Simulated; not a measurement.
## Al2O3 (R-3c):As_Al, thermodynamic levels from a 80-atom cell

Wanted: the transition levels of a substitutional impurity in Al2O3 (R-3c), from a cell of 80 host atoms with 1 Al taken out and 1 As put in.

Method: place-levels on PBEsol runs: charge-transition levels and formation energies with image-charge correction and potential alignment at the atomic sites; PAW set soft_1.

Experimental background.

For Al2O3, alpha (corundum) (high-purity reference sample), “Multi-petahertz electron interference in Cr:Al2O3 solid-state material” (2018, pmc:5906618) quotes earlier work: band gap (optical band gap of host from absorption) 8.7 eV [literature value quoted for a high-purity sample; optical absorption edge, temperature …].

## Step 1: Starting point

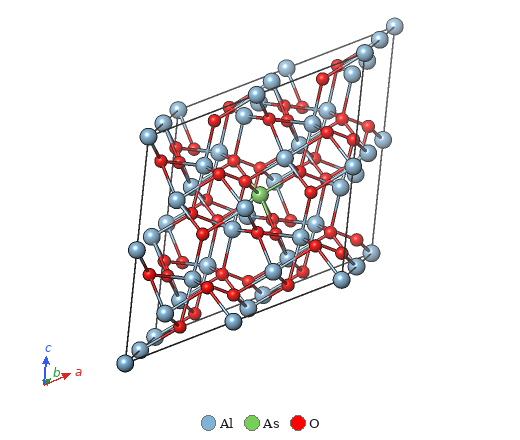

The cell as given, slightly off an axis (aluminium light blue, arsenic green, oxygen red). Bonds to atoms that aren't drawn are left out. Some periodic images of atoms are drawn too.

The cell holds 80 atoms: 31 Al, 1 As and 48 O. Its edges and angles: a = 10.278 Å, b = 10.278 Å, c = 10.278 Å, α = 55.3°, β = 55.3°, γ = 55.3°. It derives from Al2O3 (space group R-3c). Nearest the centre at fractional (0.426, 0.426, 0.426): As2 at 0.00 Å, O49 at 1.86 Å, O20 at 1.86 Å, O26 at 1.86 Å, O47 at 1.97 Å, O25 at 1.97 Å, O18 at 1.97 Å, Al1 at 2.66 Å.

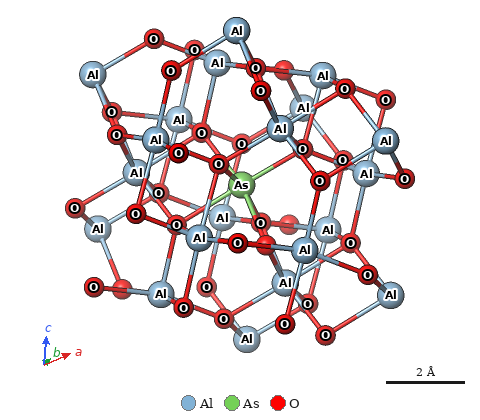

The atoms within 5 Å of the centre.

Screening for the image-charge correction: ε∞ = (3.29, 3.29, 3.26), ε0 = (9.66, 9.66, 11.75), from a response run on this crystal (DFPT, PBEsol) at that run's own cell.

The cell's shortest repeat is 9.5 Å.

## Step 2: What was run first

Levels follow from differences of total energies between charge states, each relaxed by itself.

Each atom starts 0.05 Å or so off its site in a random direction: a symmetric start keeps its symmetry, and would miss off-centre moves and Jahn–Teller distortions. Forces are taken at one point at (¼, ¼, ¼). The cell holds 1 electron more than the neutral one, with a uniform background that keeps it neutral on the whole. The electron count is odd, so at least one spin is unpaired; this run locks the moment at 1 μB.

The sampling was tested on the host first: at the k-points planned (1x1x1 shifted 0.25 0.25 0.25) its energy lies 0.004 eV an atom from the dense-mesh value, under the bound of 0.02 eV set for this test; that bounds the host's error, not the defect's.

One of the inputs; charge, spin and start change from state to state.

qm1_M1.relax/input.yaml

```yaml
crystal:
  lattice:
    - [4.77330533, 2.75586912, 8.67524507]
    - [-4.77330533, 2.75586912, 8.67524507]
    - [0.0, -5.51173823, 8.67524507]
  atoms:
    - { symbol: Al, position: [0.3239766, 0.3239766, 0.3239766] }
    - { symbol: As, position: [0.4260234, 0.4260234, 0.4260234] }
[... 8 atom lines left out ...]
    - { symbol: Al, position: [0.3239766, 0.3239766, 0.8239766] }
[... 4 atom lines left out ...]
    - { symbol: O, position: [0.47208415, 0.125, 0.77791585] }
[... 1 atom line left out ...]
    - { symbol: O, position: [0.375, 0.22208415, 0.52791585] }
[... 1 atom line left out ...]
    - { symbol: O, position: [0.27791585, 0.47208415, 0.625] }
    - { symbol: Al, position: [0.3239766, 0.8239766, 0.3239766] }
[... 3 atom lines left out ...]
    - { symbol: O, position: [0.22208415, 0.52791585, 0.375] }
    - { symbol: O, position: [0.47208415, 0.625, 0.27791585] }
[... 2 atom lines left out ...]
    - { symbol: O, position: [0.125, 0.77791585, 0.47208415] }
[... 3 atom lines left out ...]
    - { symbol: Al, position: [0.0739766, 0.5739766, 0.5739766] }
[... 4 atom lines left out ...]
    - { symbol: O, position: [0.375, 0.72208415, 0.52791585] }
[... 2 atom lines left out ...]
    - { symbol: Al, position: [0.8239766, 0.3239766, 0.3239766] }
[... 5 atom lines left out ...]
    - { symbol: O, position: [0.52791585, 0.375, 0.22208415] }
[... 1 atom line left out ...]
    - { symbol: O, position: [0.625, 0.27791585, 0.47208415] }
    - { symbol: O, position: [0.77791585, 0.47208415, 0.125] }
[... 2 atom lines left out ...]
    - { symbol: Al, position: [0.5739766, 0.0739766, 0.5739766] }
[... 3 atom lines left out ...]
    - { symbol: O, position: [0.52791585, 0.375, 0.72208415] }
[... 5 atom lines left out ...]
    - { symbol: Al, position: [0.5739766, 0.5739766, 0.0739766] }
[... 1 atom line left out ...]
    - { symbol: O, position: [0.72208415, 0.52791585, 0.375] }
[... 14 atom lines left out ...]
    - { symbol: O, position: [0.77791585, 0.97208415, 0.625] }
  host:
    repeats: [2, 2, 2]
    atoms:
      - { symbol: Al, position: [0.6479532, 0.6479532, 0.6479532] }
      - { symbol: Al, position: [0.8520468, 0.8520468, 0.8520468] }
      # ... 8 more atoms of the perfect host
total_charge: -1
basis:
  ecutwfc: 420
  xc_grid: 2
hamiltonian:
  xc: pbesol
  pseudopotentials: { kind: paw, paw: { folder: soft_1 }, xc_functional: pbe }
kpoints:
  mp_grid: { grid: [1, 1, 1], shift: [0.25, 0.25, 0.25] }
magnetization:
  spin_polarized: true
  initial_magnetization: 1
  spin_locking: { lock_magnetization: hard }
scf:
  occupations: { method: fixed }
  max_iter: 100
output:
  forces: true
  charged_corrections:
    epsilon: [3.29, 3.29, 3.26]
    static_epsilon: [9.66, 9.66, 11.75]
    defect_position: [0.426023, 0.426023, 0.426023]
relax:
  f_tol: 0.02
  max_steps: 80
  random_displacement: { amplitude: 0.05, seed: 3126 }
checkpoint:
  write: "../qm1_M1.relax.run"
  compress: false
  write_wavefunctions: true
  write_every: 100000
```

The run is started by

```sh
> dft run input.yaml --threads 4 --pin off --max-ram 7536MiB --backend cpu --events-out ev --progress --plain --runs-dir out
```

Defect states can disperse in a cell of this size, so the energy is taken again at a 2×2×2 shifted mesh, on the relaxed structure.

The run of this state that the levels use, under PBEsol:

qm1_M1.point/input.yaml

```yaml
crystal:
  checkpoint: "../qm1_M1.relax.run"
  host: checkpoint
total_charge: -1
basis:
  ecutwfc: 420
  xc_grid: 2
hamiltonian:
  xc: pbesol
  pseudopotentials: { kind: paw, paw: { folder: soft_1 }, xc_functional: pbe }
kpoints:
  mp_grid: { grid: [2, 2, 2], shift: [0.5, 0.5, 0.5] }
magnetization:
  spin_polarized: true
  initial_magnetization: 1
  spin_locking: { lock_magnetization: hard }
scf:
  occupations: { method: fermi_dirac, width: 0.01 }
  max_iter: 100
output:
  forces: true
  eigenvalues: true
  charged_corrections:
    epsilon: [3.29, 3.29, 3.26]
    static_epsilon: [9.66, 9.66, 11.75]
    defect_position: [0.426023, 0.426023, 0.426023]
  eigenstates: { localisation: true }
  populations: true
  efg: {}
  band_densities: [{ bands: [v1, v1] }, { bands: [c1, c1] }]
  write_density: true
  write_potential: true
  volumetric_format: npy
checkpoint:
  read: "../qm1_M1.relax.run"
  write: "../qm1_M1.point.run"
  compress: false
  write_wavefunctions: false
  write_every: 100000
```

Relaxations under PBEsol at one point at (¼, ¼, ¼); times on 4 threads of Arm Neoverse V1, shared host:

```tsv
charge	moment (μB)	occupations	outcome	steps	largest displacement against the far atoms (Å)	time
−1	1	fixed	converged	9	0.61	2.7 min
0	0	fixed	converged	5	0.21	48 s
+1	1	fixed	converged	5	0.09	94 s
+2	0	fixed	converged	7	0.13	61 s
```

Single points under PBEsol at a 2×2×2 shifted mesh; times on 4 threads of Arm Neoverse V1, shared host:

```tsv
charge	moment (μB)	occupations	outcome	time
−1	1	fermi-dirac	converged	2.5 min
0	0	fermi-dirac	converged	69 s
+1	1	fermi-dirac	converged	2.4 min
+2	0	fermi-dirac	converged	34 s
```

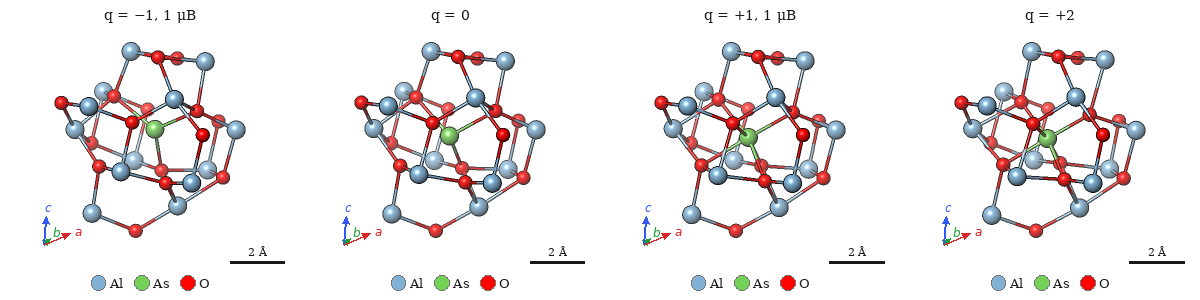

The structures near the centre after relaxation with PBEsol, by charge.

Distances (Å) from As2 to the nearest atoms after relaxation with PBEsol:

```tsv
charge	moment (μB)	1.	2.	3.	4.	5.	6.
−1	1	O 1.98	O 1.98	O 1.98	O 2.57	O 2.57	O 2.57
0	0	O 2.02	O 2.02	O 2.02	O 2.15	O 2.15	O 2.15
+1	1	O 1.93	O 1.93	O 1.93	O 2.03	O 2.03	O 2.03
+2	0	O 1.81	O 1.81	O 1.81	O 1.90	O 1.90	O 1.90
```

## Step 3: Placing the levels, PBEsol

A charged cell interacts with its images and the background, and its potential has another zero than the host's. place-levels removes the first by a point-charge model, screened by the static dielectric constant since the ions have relaxed around the charge, and the second by comparing potentials at atoms far from the defect.

The host is a run of the defect-free crystal in the same cutoffs, grids and k-points, so that basis and sampling errors cancel in part in the differences. The host is run in a cell of 10 atoms on a matching mesh. Its band edges are searched through the zone by a band path, so the gap is smaller than, or equal to, that on the mesh. Chemical potentials are energies per atom of Al (fcc) and As (grey arsenic (A7)), run with the same functional and cutoff.

levels.point.yaml

```yaml
host:
  run: host.point.run
states: [qm1_M1.point.run, q0.point.run, qp1_M1.point.run, qp2.point.run]
geometry_from:
  qm1_M1.point.run: qm1_M1.relax.run
  q0.point.run: q0.relax.run
  qp1_M1.point.run: qp1_M1.relax.run
  qp2.point.run: qp2.relax.run
  host.point.run: host.relax.run
chemical_potentials:
  Al:
    energy: -524.554572
    dataset: <sha256 of the dataset>
  As:
    energy: -4813.029612
    dataset: "<sha256 of the dataset>"
epsilon: [3.29, 3.29, 3.26]
static_epsilon: [9.66, 9.66, 11.75]
vertical:
  - { from: qm1_M1.point.run, to: qm1_M1.point_neutral.run }
  - { from: qp1_M1.point.run, to: qp1_M1.point_neutral.run }
  - { from: qp2.point.run, to: qp2.point_neutral.run }
```

The run is started by

```sh
> dft place-levels levels.point.yaml -- --threads 4 --pin off --max-ram 7536MiB
```

Numbers of over 12 decimals in the logs are rounded to 6 here.

What it wrote:

```text
[... repeated set-up lines and file paths are left out, and long positions are rounded to six places ...]
(+2/+1) 2.469 eV above the valence edge, 3.569 eV under the conduction edge; not on the lower envelope
(+1/0) 2.238 eV above the valence edge, 3.801 eV under the conduction edge; not on the lower envelope
(0/-1) 5.158 eV above the valence edge, 0.881 eV under the conduction edge
(+2/0) 2.353 eV above the valence edge, 3.685 eV under the conduction edge: charges between them are lowest nowhere
formation energy of charge +2: +2.330 eV with the Fermi level at the valence edge
formation energy of charge +1: +4.799 eV with the Fermi level at the valence edge
formation energy of charge 0: +7.037 eV with the Fermi level at the valence edge
formation energy of charge -1: +12.194 eV with the Fermi level at the valence edge
vertical -1 to 0: no energy, since no alignment is typed
  the change from vertical[0].from (qm1_M1.point.run) to vertical[0].to (qm1_M1.point_neutral.run): by its potential at epsilon [3.29, 3.29, 3.26] it stands at 0.451 0.451 0.451, with an rms radius of about 1.5 Å (0.9 0.9 0.9 Å across the planes of the cell's [...]
vertical +1 to 0: no energy, since no alignment is typed
  the change from vertical[1].from (qp1_M1.point.run) to vertical[1].to (qp1_M1.point_neutral.run): by its potential at epsilon [3.29, 3.29, 3.26] it stands at 0.425 0.426 0.426, with an rms radius of about 2.1 Å (1.2 1.2 1.2 Å across the planes of the cell's [...]
vertical +2 to 0: no energy, since no alignment is typed
  the change from vertical[2].from (qp2.point.run) to vertical[2].to (qp2.point_neutral.run): by its potential at epsilon [3.29, 3.29, 3.26] it stands at 0.421 0.422 0.422, with an rms radius of about 2.3 Å (1.4 1.4 1.4 Å across the planes of the cell's [...]
  edges by pbesol, gap 6.038 eV; the host is sampled to repeats of 19.09 Å
  the defect's cells are sampled to repeats of 19.09 Å, like sampling
  charge +2: -48132.3193 eV with its correction of +1.244 eV, at epsilon [9.66, 9.66, 11.75], aligned at sites: +0.1645 eV, mean over 29 atomic sites at or beyond 4.77 Å from the defect at [0.4260, 0.4260, 0.4260], with +0.000000 for the charge's moments and [...]
  charge +1: -48122.3446 eV with its correction of +0.404 eV, at epsilon [9.66, 9.66, 11.75], aligned at sites: +0.1757 eV, mean over 29 atomic sites at or beyond 4.77 Å from the defect at [0.4260, 0.4260, 0.4260], with +0.000000 for the charge's moments and [...]
  charge 0: +0.000 eV for its dipole among its images, +0.000 omitted
  charge -1: -48099.9387 eV with its correction of +0.062 eV, at epsilon [9.66, 9.66, 11.75], aligned at sites: +0.1665 eV, mean over 29 atomic sites at or beyond 4.77 Å from the defect at [0.4260, 0.4260, 0.4260], with +0.000000 for the charge's moments and [...]
  of states[3] (qp2.point.run): it parts from the run that its charge is read beside by 2 carriers, of which the mean alone is read, by its potential at epsilon [3.29, 3.29, 3.26], taken for that of held ions (one typed too small widens it): that is narrow, [...]
  of states[0] (qm1_M1.point.run): its alignment with the host at atomic sites is doubtful: the mean over the far sites moves by -0.0819 eV from their farther parts to their nearer, more than 0.05 eV. [...]
  of vertical[0].from (qm1_M1.point.run): its displacements don't fall off away from the defect: farther atoms stand 0.016 Å off the host's places. [...]
  of vertical[0].to (qm1_M1.point_neutral.run): its displacements don't fall off away from the defect: farther atoms stand 0.016 Å off the host's places. [...]
  of vertical[2].from (qp2.point.run): its displacements don't fall off away from the defect: farther atoms stand 0.013 Å off the host's places. [...]
  of vertical[2].to (qp2.point_neutral.run): its displacements don't fall off away from the defect: farther atoms stand 0.013 Å off the host's places. [...]
```

The job ended after 0.48 s (4 threads of Arm Neoverse V1, shared host).

Levels between the charges placed, in eV above the valence top:

```tsv
	gap (eV)	(+2/+1)	(+1/0)	(0/−1)
PBEsol	6.04	2.47	2.24	5.16
```

Corrections by state:

```tsv
charge	moment (μB)	image terms and alignment (eV)	band filling (eV)	ε used	over the lowest of its charge, as the program ranks them, band filling apart (eV)
+2	0.0	1.244	-	principal values (9.66, 9.66, 11.75)	0.000
+1	1.0	0.404	-	principal values (9.66, 9.66, 11.75)	0.000
0	0.0	0.000	-	-	0.000
−1	1.0	0.062	-	principal values (9.66, 9.66, 11.75)	0.000
```

The charged structures listed were also run neutral, and place-levels reads from each pair, by the potential or the spins, how wide the charge is by which they differ; that can be the carrier of either run.

```tsv
charge	rms radius (Å)	spread where it is widest against the cell (Å)	wide from (Å)	reading
+2	2.3	1.35	1.36	narrow
+1	2.1	1.19	1.36	narrow
−1	1.5	0.89	1.36	narrow
```

The neutral runs of these pairs need not share the spin of the lowest neutral state, and very wide values only mean spread over the cell.

From the program's caveats on the states, each cut to its opening words:

- charge +2: it parts from the run that its charge is read beside by 2 carriers, of which the mean alone is read, by its potential at epsilon [3.29, 3.29, 3.26], taken for [...]
- charge +2: its displacements don't fall off away from the defect: farther atoms stand 0.013 Å off the host's places
- charge −1 (1 μB): its alignment with the host at atomic sites is doubtful: the mean over the far sites moves by -0.0819 eV from their farther parts to their nearer, more than [...]
- charge −1 (1 μB): its displacements don't fall off away from the defect: farther atoms stand 0.016 Å off the host's places

Chemical potentials of the elements' reference phases, run alike. Formation energies (elemental references), with the Fermi level at the valence top and at the conduction bottom (gap 6.04 eV):

```tsv
charge	at valence top (eV)	at conduction bottom (eV)	correction included (eV)
+2	2.33	14.41	1.24
+1	4.80	10.84	0.40
0	7.04	7.04	0.00
−1	12.19	6.16	0.06
```

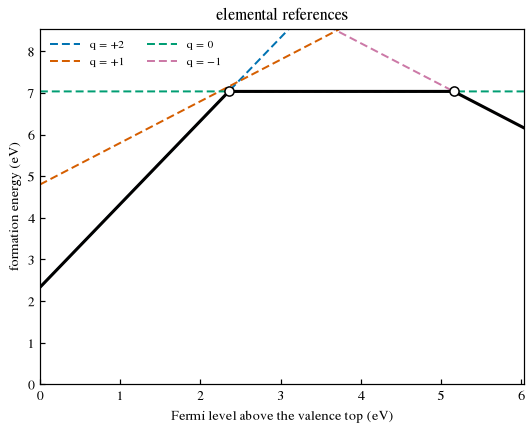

Formation energy against Fermi level; the thick line follows the lowest charge state and circles mark the transition levels.

Charge transition levels, in eV, zero at the valence-band top of the host:

```tsv
	conduction bottom	valence top
As_Al	6.04	0.00
```

```tsv
	level	energy (eV)
As_Al	(+2/0)	2.35
As_Al	(0/−1)	5.16
```

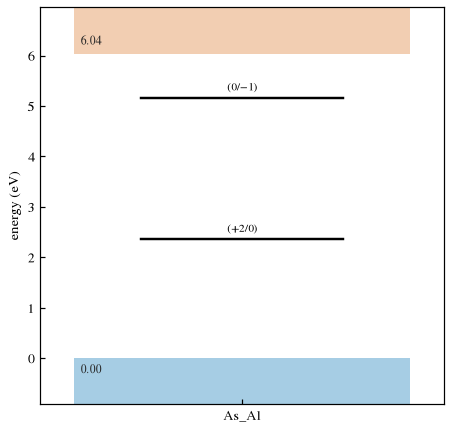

Charge transition levels. Shaded: valence and conduction bands.

## Step 4: The same at the relaxations' own k-points

The relaxations' own energies give the levels at their sampling, for comparison.

levels.relax_mesh.yaml

```yaml
host:
  run: host.relax.run
states: [qm1_M1.relax.run, q0.relax.run, qp1_M1.relax.run, qp2.relax.run]
chemical_potentials:
  Al:
    energy: -524.554572
    dataset: <sha256 of the dataset>
  As:
    energy: -4813.029612
    dataset: "<sha256 of the dataset>"
```

The run is started by

```sh
> dft place-levels levels.relax_mesh.yaml -- --threads 4 --pin off --max-ram 7536MiB
```

What it wrote:

```text
[...]
(0/-1) 5.104 eV above the valence edge, 0.932 eV under the conduction edge
[...]
formation energy of charge +2: +2.357 eV with the Fermi level at the valence edge
formation energy of charge +1: +4.790 eV with the Fermi level at the valence edge
formation energy of charge 0: +6.966 eV with the Fermi level at the valence edge
formation energy of charge -1: +12.070 eV with the Fermi level at the valence edge
  edges by pbesol, gap 6.036 eV; the host is sampled to repeats of 9.55 Å
[... the lines on each state left out ...]
```

Run time: 0.15 s. Hardware: 4 threads.

Levels between neighbouring charges, in eV above the valence top:

```tsv
	gap (eV)	(+2/+1)	(+1/0)	(0/−1)
one point at (¼, ¼, ¼)	6.04	2.43	2.18	5.10
a 2×2×2 shifted mesh	6.04	2.47	2.24	5.16
```

Going from one point at (¼, ¼, ¼) to a 2×2×2 shifted mesh moves the levels that carry no band-filling term by up to 0.06 eV and formation energies against the elements by up to 0.12 eV.

## Step 5: Summary of results

- gap of the host: 6.04 eV (PBEsol)
- level (plus 2/plus 1): 2.47 eV above the valence top, not a change between lowest states
- level (plus 1/0): 2.24 eV above the valence top, not a change between lowest states
- level (0/minus 1): 5.16 eV above the valence top
- level (plus 2/0): 2.35 eV above the valence top
- lowest of the charges placed, just above the valence top (0.02 eV): +2
- lowest of the charges placed, just below the conduction bottom (0.02 eV): −1
- lowest formation energy at mid-gap of the charges run, elemental references: 7.04 eV

What this shows: Of the charges placed (−1, 0, +1 and +2), the lowest changes at 2.35 eV (+2/0) and 5.16 eV (0/−1) above the valence top, in a gap of 6.04 eV. (+2/0) passes over charge +1, which lies 0.12 eV above the two there; a lower structure or spin state of it, if missed, would change that. Charges above +2 and below −1 were not placed, so these runs say nothing of levels that involve them. States placed: +2 at 0 μB; +1 at 1 μB; 0 at 0 μB; −1 at 1 μB. Other spin states or structures, where not listed, weren't placed. As is taken at its element; compounds, which aren't counted here, bound the chemical potentials and would shift these formation energies. Going from one point at (¼, ¼, ¼) to a 2×2×2 shifted mesh moves the levels that carry no band-filling term by up to 0.06 eV and formation energies against the elements by up to 0.12 eV. The program doubts the alignment of potentials for at least one state, a sign that the cell is small. What this leaves open: PBEsol makes the gap too small and tends to spread out bound carriers; where a gas molecule sets a chemical potential or the host's formation energy, its binding is uncorrected.

Calculation against experiment:

```
                                                                                                 quantity  measured           PBEsol
band gap (least gap of the host; the measured gap is an optical one, which needn't be the least gap) (eV)       8.7  6.04 (-2.66 eV)
```

Measured values from pmc:5906618 (2018).

**Verdict.** The band gap is off by -2.66 eV: a clear miss. Local and semilocal functionals usually give gaps below the measured ones. An optical gap can lie under the band gap by the exciton's binding. Zero-point and thermal motion shift the measured gap.

[Logs are printed without paths, hosts, clocks, repeated set-up lines and the standing remarks that a program may print on its own settings, such as how far it seeks lower states.]

[Hosts, paths, dates, database ids (printed as entryN), source tags and the programs' standing remarks are cut or masked in the printed files.]

[Where a table of states has a column of steps, it counts the stored structures, which are thinned; the runs took as many ionic steps or more.]

[A defect's name tells the site on which it was built; relaxed atoms can leave that site.]

[For some hosts the program warned that the k-mesh of the response run may be too coarse for force constants and the static dielectric constant; such warnings are not shown here.]
